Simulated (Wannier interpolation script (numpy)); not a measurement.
# Anomalous Hall conductivity of GaFe₃ from two sets of Wannier functions

GaFe₃, cubic, space group Fm3̄m (No. 225), with a = 5.783 Å. One run (PBE with spin–orbit coupling in the unnamed code) was turned into two sets of Wannier functions: one by projecting on atomic orbitals, one whose spread was then minimised. The physics shouldn't depend on this choice, so the difference hints at the error of the interpolation and of the sums, which run over 96 × 96 × 96 and 64 × 64 × 64 points. Counted along the magnetisation, which points along a cube edge, with Fermi occupations at 300 K.

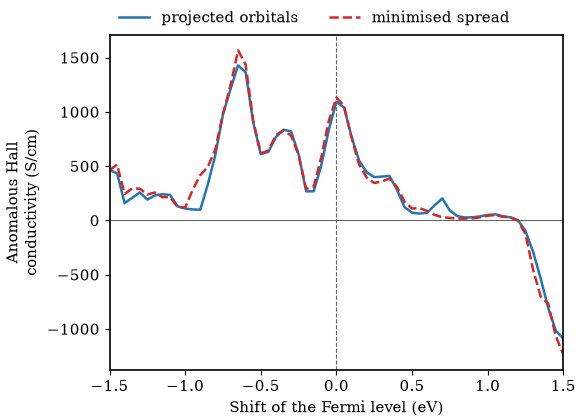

At the Fermi level the anomalous Hall conductivity is 1090 with the projected orbitals and 1130 S/cm with the minimised spread. Over the range shown the curves lie at most 319 S/cm apart, at −0.90 eV, or 20 % of the largest value. Impurity scattering (skew scattering, side jump) isn't included.

Unless a measurement is named, the values are calculated.

Measured cost of the runs behind these results (Wannier interpolation script, PBE, spin-orbit, GaFe3, 4 atoms, k-mesh 4×4×4, cutoff 860 eV), all on 8 threads of Arm Neoverse V1, shared host:

| run | wall time |
| --- | --- |
| sums over meshes up to 96×96×96 | 5 min |
| sums over meshes up to 28×28×28 | 34 s |

Each time is that of one step. Some steps read the files of earlier runs, which need not all be listed here.
